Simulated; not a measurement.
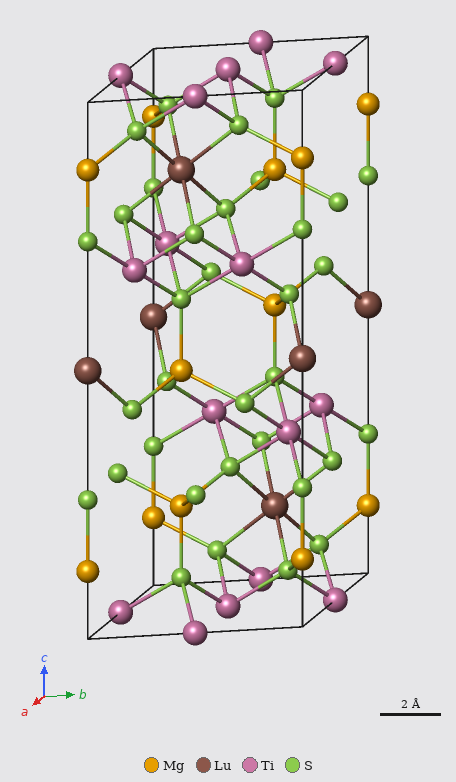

The structure (ball-and-stick view of the cell 3 times as large as that of the calculation, set on its symmetry axes, seen slightly off an axis).

Field-gradient calculation, with input and output: LuMg$_{2}$Ti$_{3}$S$_{8}$ (part 1 of 2)

LuMg$_{2}$Ti$_{3}$S$_{8}$ (R-3m, 14 atoms in the cell), computed with DFT, PBE, plane waves, PAW, spin-polarised.

The structure derives from a Materials Project entry. Figures and captions count atoms from 1; the log counts them from 0 in places.

### Input
```yaml
crystal:
  lattice:
    - [3.6822281865, 2.1259354347, 6.1963932545]
    - [-3.6822281865, 2.1259354347, 6.1963932545]
    - [0.0, -4.2518708694, 6.1963932545]
  atoms:
    - { symbol: Mg, position: [0.87383812, 0.87383812, 0.87383812] }
    - { symbol: Mg, position: [0.12616188, 0.12616188, 0.12616188] }
    - { symbol: Lu, position: [0.5, 0.5, 0.5] }
    - { symbol: Ti, position: [0.5, 0.5, 0.0], spin: 1.0 }
    - { symbol: Ti, position: [0.0, 0.5, 0.5], spin: 1.0 }
    - { symbol: Ti, position: [0.5, 0.0, 0.5], spin: 1.0 }
    - { symbol: S, position: [0.74064142, 0.74064142, 0.74064142] }
    - { symbol: S, position: [0.24960453, 0.24960453, 0.72518183] }
    - { symbol: S, position: [0.24960453, 0.72518183, 0.24960453] }
    - { symbol: S, position: [0.72518183, 0.24960453, 0.24960453] }
    - { symbol: S, position: [0.75039547, 0.27481817, 0.75039547] }
    - { symbol: S, position: [0.27481817, 0.75039547, 0.75039547] }
    - { symbol: S, position: [0.25935858, 0.25935858, 0.25935858] }
    - { symbol: S, position: [0.75039547, 0.75039547, 0.27481817] }
magnetization:
  spin_polarized: true
kpoints:
  mp_grid: { grid: [6, 6, 6] }
scf:
  occupations: { method: fermi_dirac, width: 0.05 }
  initial_density: { chi_scale: 0.1 }
hamiltonian:
  xc: pbe
  pseudopotentials: { kind: paw }
output:
  forces: true
  stress: true
  populations: true
  efg:
    quadrupole_moments_barn: { Mg: 0.1994, Lu: 3.49, Ti: 0.247, S: -0.0694 }
    contact_densities: true
  write_density: true
  write_potential: true
  elf: true
  volumetric_format: npy
```

Hardware: 1 thread of Arm Neoverse V1, 24 GiB of memory available, shared host.

Launched with:
```bash
dft run input.yaml --threads 1 --pin off --max-ram 3072MiB --backend cpu --events-out ev --progress --plain --runs-dir out
```

### What the program printed
```
Lu: projections on atomic orbitals take those of the free atom [Kr 4d10] 4f14 5s2 5p6 5d1 6s2, of charge +0.00 (hamiltonian.pseudopotentials.projection_atoms); the dataset's partial waves leave at most 5.1e-5 of an orbital's norm unspanned inside its sphere
Lu: output.efg is read without spin–orbit coupling, which moves field gradients at and beside such atoms by some per cent and up to a factor of two; PAW files take it under magnetization.noncollinear and magnetization.spin_orbit
Engine: dft, aarch64-unknown-linux-gnu
Pseudopotentials: kind: paw
Pseudopotential: Mg, paw, valence charge 10, recommended cutoff 420 eV (normal), Mg.paw
Pseudopotential: Lu, paw, valence charge 25, recommended cutoff 420 eV (normal), Lu.paw
Pseudopotential: Ti, paw, valence charge 12, recommended cutoff 420 eV (normal), Ti.paw
Pseudopotential: S, paw, valence charge 6, recommended cutoff 420 eV (normal), S.paw
Functional definition: PBE
  parameter kappa = 0.804
  parameter beta = 0.06672455060314922
  exchange = pbe_x(kappa = kappa, mu = beta*pi^2/3)
  correlation = pbe_c(beta = beta)
Crystal: 14 atoms, lattice volume = 291.039 Å³
Basis set: ecut = 420 eV, 5703 PW (Γ), exchange–correlation on 108×108×108 points (8 copies of the dense FFT grid, shifted against one another)
Bands: 80, of which v1, the nominal top of the filled ones, is band 65 counted from 1 (64 counted from 0)
Symmetry: 12 space group operations
Space group: R-3m (ITA 166), of the structure as read, at distance tolerance 6.6e-5 Å
Magnetic group: BNS 166.97 (UNI 1327), of the structure as read, at distance tolerance 6.6e-5 Å
k-points: 32 of 216
Non-local potential: Mg, projectors of the file, l = 0: 3, l = 1: 2, l = 2: 1
Non-local potential: Lu, projectors of the file, l = 0: 3, l = 1: 2, l = 2: 2, l = 3: 3
Non-local potential: Ti, projectors of the file, l = 0: 3, l = 1: 2, l = 2: 3, l = 3: 1
Non-local potential: S, projectors of the file, l = 0: 2, l = 1: 2, l = 2: 2
PAW form: soft (Blöchl's): semilocal exchange-correlation on the pseudo side does not see the compensation charge
PAW one-centre angular grid: Mg, 110 points (default); XC on 64 Gauss nodes
PAW one-centre angular grid: Lu, 590 points (default); XC on 64 Gauss nodes
PAW one-centre angular grid: Ti, 590 points (default); XC on 64 Gauss nodes
PAW one-centre angular grid: S, 110 points (default); XC on 64 Gauss nodes
Initial density: superposition of atomic densities (chi_scale 0.1, normalization cell, long waves kept (reshape's long-wave potential 0.03 eV rms))
Starting moments: Σ|m| = 3 μB on 3 of 14 sites
Initial wavefunctions: pseudopotential atomic-orbital guess
Functional: x = pbe(κ = 0.804, μ = 0.2195149727645171), c = pbe(β = 0.06672455060314922)
SCF iter   1: F=—  HF=-33319.692436 eV  |F-HF|=—  |Δ(HF+E_count)|=         —  Δρ=2.70e-2 (↑2.70e-2 ↓2.58e-2)  dr2=1.65e1  dr2_m=2.94e-1  M=1.755 μB ∫|m|=1.971 μB  β_m=0.30  ethr=3.10e-3  ⟨swp⟩=7.4  Hψ=23397  notcnv=0
Mixer restart at iter 1: flushing history
preconditioner: auto → Kerker (q_TF=auto, 2.382 Å⁻¹)  [metal: Δε(μ)=0.006 eV  Ē_g=8.092 eV  σ=0.050 eV  W_gap=0.03  n_scr=58 (ndim 8)  ℏωp=19.6 eV  f_vac=0.000  D(μ)=9.33/eV (n_scr^D=64)]
spin=Collinear: Kerker preconditioning applied to the charge; magnetization (m = ρ↑ − ρ↓) channel mixes plain (no charge-response kernel on spin).
SCF iter   2: F=—  HF=-33317.720394 eV  |F-HF|=—  |Δ(HF+E_count)|=    1.97e0  Δρ=1.69e-2 (↑1.64e-2 ↓1.69e-2)  dr2=7.74e0  dr2_m=5.15e-2  M=2.292 μB ∫|m|=2.490 μB  β_m=0.50  ethr=3.10e-3  ⟨swp⟩=3.0  Hψ=10094  notcnv=0  defer=79
SCF iter   3: F=—  HF=-33316.538978 eV  |F-HF|=—  |Δ(HF+E_count)|=    1.18e0  Δρ=8.31e-3 (↑8.31e-3 ↓8.05e-3)  dr2=2.33e0  dr2_m=9.48e-3  M=2.729 μB ∫|m|=2.967 μB  β_m=0.46  ethr=3.10e-3  ⟨swp⟩=3.3  Hψ=9785  notcnv=0  defer=78
SCF iter   4: F=—  HF=-33316.064310 eV  |F-HF|=—  |Δ(HF+E_count)|=   4.75e-1  Δρ=4.46e-3 (↑4.46e-3 ↓4.01e-3)  dr2=6.23e-1  dr2_m=6.15e-3  M=2.859 μB ∫|m|=3.138 μB  β_m=0.62  ethr=1.80e-3  ⟨swp⟩=3.5  Hψ=11091  notcnv=0  defer=96
SCF iter   5: F=—  HF=-33316.015170 eV  |F-HF|=—  |Δ(HF+E_count)|=   4.91e-2  Δρ=2.26e-3 (↑2.26e-3 ↓2.10e-3)  dr2=1.21e-1  dr2_m=1.19e-3  M=2.896 μB ∫|m|=3.206 μB  β_m=0.75  ethr=4.83e-4  ⟨swp⟩=3.0  Hψ=10924  notcnv=0  defer=110
SCF iter   6: F=—  HF=-33316.018173 eV  |F-HF|=—  |Δ(HF+E_count)|=   3.00e-3  Δρ=8.25e-4 (↑8.25e-4 ↓7.32e-4)  dr2=1.29e-2  dr2_m=8.03e-5  M=2.869 μB ∫|m|=3.179 μB  β_m=0.88  ethr=9.41e-5  ⟨swp⟩=2.3  Hψ=8764  notcnv=0  defer=130
SCF iter   7: F=—  HF=-33316.027427 eV  |F-HF|=—  |Δ(HF+E_count)|=   9.25e-3  Δρ=3.96e-4 (↑3.80e-4 ↓3.96e-4)  dr2=2.78e-3  dr2_m=2.20e-5  M=2.866 μB ∫|m|=3.172 μB  β_m=0.94  ethr=9.97e-6  ⟨swp⟩=2.0  Hψ=9452  notcnv=0  defer=130
SCF iter   8: F=—  HF=-33316.029241 eV  |F-HF|=—  |Δ(HF+E_count)|=   1.81e-3  Δρ=2.73e-4 (↑2.73e-4 ↓1.42e-4)  dr2=4.54e-4  dr2_m=4.38e-5  M=2.857 μB ∫|m|=3.158 μB  β_m=0.95  ethr=2.16e-6  ⟨swp⟩=2.0  Hψ=10792  notcnv=0  defer=126
SCF iter   9: F=—  HF=-33316.029765 eV  |F-HF|=—  |Δ(HF+E_count)|=   5.24e-4  Δρ=7.71e-5 (↑7.71e-5 ↓6.61e-5)  dr2=4.86e-5  dr2_m=4.18e-6  M=2.854 μB ∫|m|=3.153 μB  β_m=0.98  ethr=3.52e-7  ⟨swp⟩=2.0  Hψ=9204  notcnv=0  defer=126
SCF iter  10: F=—  HF=-33316.029792 eV  |F-HF|=—  |Δ(HF+E_count)|=   2.65e-5  Δρ=2.48e-5 (↑2.48e-5 ↓1.95e-5)  dr2=8.27e-6  dr2_m=1.66e-7  M=2.853 μB ∫|m|=3.151 μB  β_m=0.99  ethr=3.77e-8  ⟨swp⟩=2.0  Hψ=9242  notcnv=0  defer=126
SCF iter  11: F=—  HF=-33316.029803 eV  |F-HF|=—  |Δ(HF+E_count)|=   1.13e-5  Δρ=1.55e-5 (↑1.55e-5 ↓7.35e-6)  dr2=2.23e-6  dr2_m=1.18e-7  M=2.853 μB ∫|m|=3.151 μB  β_m=0.99  ethr=6.41e-9  ⟨swp⟩=2.0  Hψ=9315  notcnv=0  defer=126
SCF iter  12: F=—  HF=-33316.029804 eV  |F-HF|=—  |Δ(HF+E_count)|=   5.56e-7  Δρ=6.35e-6 (↑6.35e-6 ↓4.59e-6)  dr2=6.83e-7  dr2_m=7.41e-9  M=2.853 μB ∫|m|=3.151 μB  β_m=0.96  ethr=1.73e-9  ⟨swp⟩=2.0  Hψ=9340  notcnv=0  defer=126
SCF iter  13: F=—  HF=-33316.029804 eV  |F-HF|=—  |Δ(HF+E_count)|=   1.29e-7  Δρ=3.11e-6 (↑3.11e-6 ↓2.12e-6)  dr2=2.23e-7  dr2_m=2.08e-9  M=2.853 μB ∫|m|=3.151 μB  β_m=0.98  ethr=5.29e-10  ⟨swp⟩=2.0  Hψ=9091  notcnv=0  defer=126
SCF iter  14: F=-33316.029804 eV  HF=-33316.029804 eV  |F-HF|=8.61e-8  |Δ(HF+E_count)|=   3.58e-8  Δρ=2.18e-6 (↑2.18e-6 ↓1.45e-6)  dr2=6.53e-8  dr2_m=1.09e-9  M=2.854 μB ∫|m|=3.151 μB  ethr=7.75e-11  ⟨swp⟩=16.3  Hψ=44880  notcnv=0
SCF 1 converged in 14 iterations: F = -33316.029804 eV  dr2 = 6.53e-8
  greatest PAW one-centre occupation: 1.000 electrons in one spin orbital (limit 2), on the Mg atom at site 1 (counted from 0), in its partial waves of l = 0
```

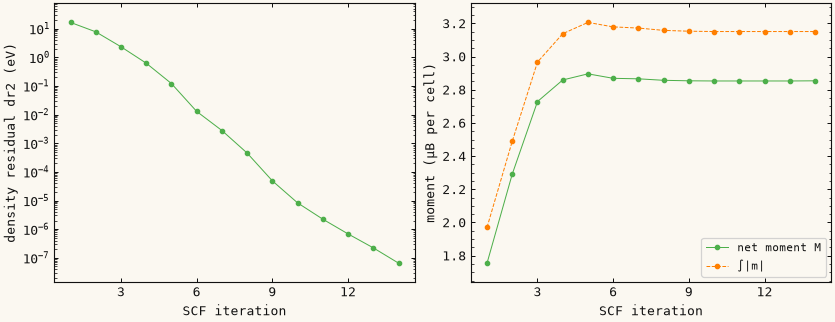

Convergence of the self-consistent field: density residual dr2 and magnetic moment against the SCF iteration. The residual falls at every step. The net moment goes from 1.8 to 2.9 μB per cell.

```
SCF converged after 14 iterations
Magnetization: 2.8535 μB (65.9268 up, 63.0732 down)
Absolute magnetization: 3.1530 μB (∫|ρ↑−ρ↓|, with the PAW one-centre terms)
Spin contamination: 0.0282 ħ² per cell (⟨S²⟩ above its minimum at these occupations)
Per-site moments (μB) at R_I (Å): [(0.01301548906363568, 1.00056648853814), (0.013015489063635931, 1.0005664885381402), (0.0170181794078989, 1.0917918909563464), (0.7018878881175032, 1.0306619840524276), (0.7018878881175027, 1.0306619840524276), (0.701887888117503, 1.0306619840524276), (-0.009697092247612728, 1.0213571775845554), (-0.009119821052466053, 1.0005664885381402), (-0.009119821052466113, 1.0005664885381402), (-0.009119821052466018, 1.0005664885381402), (-0.009119821052466084, 1.00056648853814), (-0.009119821052465992, 1.00056648853814), (-0.00969709224761268, 1.0213571775845542), (-0.009119821052465943, 1.00056648853814)]
Free energy (F): -33316.029804 eV
Harris-Foulkes:  -33316.029804 eV  (|F-HF|=8.61e-8)
Internal energy: -33315.958930 eV  (E = F + TS)
E sigma→0 (E₀):  -33315.994367 eV
Entropy (-TS):   -0.070874 eV (-5.062 meV/atom)
Fermi energy:    8.295089 eV
--- Per-component energies (eV) ---
  E_band       = -1453.910726
  E_kinetic    = 2246.075931
  E_local      = -16419.598757  (includes V_loc(G=0)·N_el)
  E_nonlocal   = 1016.029094
  E_hartree    = 6680.673500
  E_xc         = -1351.212511
  E_vxc        = -1405.903967  (∫ρ·V_xc dr)
  E_paw        = -15902.620696  (= ΣΔE_a)
  E_vpaw       = -251.842006  (= ΣTr[D̂ρ^β])
  E_aug_tail   = 0.000403  (compensation charges beyond the density's cutoff)
  E_ewald      = -9585.305894
  E_smearing   = -0.070874  (= −TS)
  E_closure    = -0.000000  (closes the sum)
  Σ components = -33316.029804   (vs F -33316.029804, Δ=0.00e0)
--- Forces (eV/Å), atoms counted from 1 ---
  atom   1  Mg     0.00000000    -0.00000000    -0.08081453
  atom   2  Mg     0.00000000     0.00000000     0.08081453
  atom   3  Lu     0.00000000    -0.00000000     0.00000000
  atom   4  Ti     0.00000000     0.00000000     0.00000000
  atom   5  Ti     0.00000000     0.00000000     0.00000000
  atom   6  Ti     0.00000000    -0.00000000     0.00000000
  atom   7  S      0.00000000     0.00000000     0.01502057
  atom   8  S     -0.00000000    -0.01081135    -0.01676798
  atom   9  S     -0.00936290     0.00540567    -0.01676798
  atom  10  S      0.00936290     0.00540567    -0.01676798
  atom  11  S      0.00936290    -0.00540567     0.01676798
  atom  12  S     -0.00936290    -0.00540567     0.01676798
  atom  13  S      0.00000000    -0.00000000    -0.01502057
  atom  14  S      0.00000000     0.01081135     0.01676798
  max |Σ_I F_I| component: 3.82e-17 eV/Å
--- Stress (GPa, compression-positive) ---
       -0.026257       0.000000       0.000000
        0.000000      -0.026257      -0.000000
        0.000000      -0.000000       0.143733
  P = ⅓ Tr σ = 0.0304 GPa (0.304 kbar)
--- PAW observables at the nuclei: V_zz in 10²¹ V/m², potentials from the cell's mean, atoms counted from 1 ---
  atom   1  Mg V_zz =    -0.324450   η = 0.0000   by run symmetry: allowed   C_q = -1.5643 MHz
            electrostatic potential = -1101.763270 V   contact ρ = 7798.177745 e/Å³   contact ρ_s (e/Å³): all electrons +0.407702, valence +0.404898
  atom   2  Mg V_zz =    -0.324450   η = 0.0000   by run symmetry: allowed   C_q = -1.5643 MHz
            electrostatic potential = -1101.763270 V   contact ρ = 7798.177745 e/Å³   contact ρ_s (e/Å³): all electrons +0.407702, valence +0.404898
  atom   3  Lu V_zz =    -4.302133   η = 0.0000   by run symmetry: allowed   C_q = -363.0477 MHz
            electrostatic potential = -13862.926684 V   contact ρ = 6964853.820309 e/Å³   contact ρ_s (e/Å³): all electrons +1.108785, valence +1.154782
  atom   4  Ti V_zz =    -0.547154   η = 0.8650   by run symmetry: allowed   C_q = -3.2678 MHz
            electrostatic potential = -2525.009707 V   contact ρ = 56782.507029 e/Å³   contact ρ_s (e/Å³): all electrons -0.313705, valence +1.184918
  atom   5  Ti V_zz =    -0.547154   η = 0.8650   by run symmetry: allowed   C_q = -3.2678 MHz
            electrostatic potential = -2525.009707 V   contact ρ = 56782.507029 e/Å³   contact ρ_s (e/Å³): all electrons -0.313705, valence +1.184918
  atom   6  Ti V_zz =    -0.547154   η = 0.8650   by run symmetry: allowed   C_q = -3.2678 MHz
            electrostatic potential = -2525.009707 V   contact ρ = 56782.507029 e/Å³   contact ρ_s (e/Å³): all electrons -0.313705, valence +1.184918
  atom   7  S  V_zz =    +1.020154   η = 0.0000   by run symmetry: allowed   C_q = -1.7119 MHz
            electrostatic potential = -1633.567515 V   contact ρ = 19765.239230 e/Å³   contact ρ_s (e/Å³): all electrons -0.143802, valence -0.144075
  atom   8  S  V_zz =    -2.396611   η = 0.5000   by run symmetry: allowed   C_q = +4.0217 MHz
            electrostatic potential = -1633.758211 V   contact ρ = 19764.668633 e/Å³   contact ρ_s (e/Å³): all electrons -0.101854, valence -0.102512
  atom   9  S  V_zz =    -2.396611   η = 0.5000   by run symmetry: allowed   C_q = +4.0217 MHz
            electrostatic potential = -1633.758211 V   contact ρ = 19764.668633 e/Å³   contact ρ_s (e/Å³): all electrons -0.101855, valence -0.102512
  atom  10  S  V_zz =    -2.396611   η = 0.5000   by run symmetry: allowed   C_q = +4.0217 MHz
            electrostatic potential = -1633.758211 V   contact ρ = 19764.668633 e/Å³   contact ρ_s (e/Å³): all electrons -0.101855, valence -0.102512
  atom  11  S  V_zz =    -2.396611   η = 0.5000   by run symmetry: allowed   C_q = +4.0217 MHz
            electrostatic potential = -1633.758211 V   contact ρ = 19764.668633 e/Å³   contact ρ_s (e/Å³): all electrons -0.101855, valence -0.102512
  atom  12  S  V_zz =    -2.396611   η = 0.5000   by run symmetry: allowed   C_q = +4.0217 MHz
            electrostatic potential = -1633.758211 V   contact ρ = 19764.668633 e/Å³   contact ρ_s (e/Å³): all electrons -0.101855, valence -0.102512
  atom  13  S  V_zz =    +1.020154   η = 0.0000   by run symmetry: allowed   C_q = -1.7119 MHz
            electrostatic potential = -1633.567515 V   contact ρ = 19765.239230 e/Å³   contact ρ_s (e/Å³): all electrons -0.143802, valence -0.144075
  atom  14  S  V_zz =    -2.396611   η = 0.5000   by run symmetry: allowed   C_q = +4.0217 MHz
            electrostatic potential = -1633.758211 V   contact ρ = 19764.668633 e/Å³   contact ρ_s (e/Å³): all electrons -0.101854, valence -0.102512
--- Band table (eV; the first three rows and the last of 64) ---
  k-point 0 ↑: bands = ["-68.0100", "-68.0100", "-49.9797", "-49.9766", "-49.9766", "-48.1086", "-34.7725", "-34.7725", "-34.7725", "-34.7725", "-34.7541", "-34.7541", "-26.2811", "-26.2477", "-26.2477", "-26.2210", "-26.2210", "-26.2121", "-26.2086", "-26.1974", "-26.1974", "-18.8708", "-18.8545", "-18.8545", "-5.8748", "-4.6952", "-4.6330", "-4.6330", "-4.5585", "-4.5493", "-4.5291", "-4.5291", "1.7128", "2.4714", "2.4714", "2.4736", "2.6081", "3.1126", "3.1126", "3.1345", "3.1345", "3.1437", "3.1499", "3.1580", "3.5349", "3.5349", "4.5066", "4.5066", "4.8318", "4.8530", "4.8819", "4.8819", "4.9831", "4.9831", "5.0755", "5.1357", "5.1357", "5.6446", "5.7752", "5.7752", "6.6107", "6.7466", "6.7466", "7.4090", "7.5461", "7.5461", "8.2578", "8.2578", "8.5094", "8.7951", "8.8339", "8.8339", "10.4907", "10.4907", "10.4979", "10.8340", "10.8443", "10.8443", "11.0548", "11.0817"]
  k-point 1 ↑: bands = ["-68.0100", "-68.0100", "-49.9795", "-49.9768", "-49.9766", "-48.1086", "-34.7725", "-34.7725", "-34.7725", "-34.7725", "-34.7541", "-34.7541", "-26.2784", "-26.2480", "-26.2460", "-26.2230", "-26.2215", "-26.2132", "-26.2080", "-26.1983", "-26.1974", "-18.8709", "-18.8546", "-18.8545", "-5.8113", "-4.7517", "-4.6702", "-4.6612", "-4.5684", "-4.5479", "-4.5327", "-4.5017", "1.8467", "2.5705", "2.5713", "2.6099", "2.6983", "3.1127", "3.1180", "3.1350", "3.1362", "3.1499", "3.1507", "3.1587", "3.5333", "3.5580", "4.4219", "4.4721", "4.7088", "4.7132", "4.7503", "4.8817", "4.9530", "4.9629", "5.0007", "5.0858", "5.1011", "5.5311", "5.6559", "5.8785", "6.2744", "6.5530", "6.6388", "7.5555", "7.7176", "7.7455", "8.2889", "8.3239", "8.5587", "8.7754", "8.8086", "8.8233", "10.3057", "10.4163", "10.4340", "10.6836", "10.6875", "10.7167", "11.1800", "11.1833"]
```

The run behind this (14 atoms in its input) took 4.3 min on one thread of Arm Neoverse V1. The machine was shared, so the time is rough. The program was a development build.
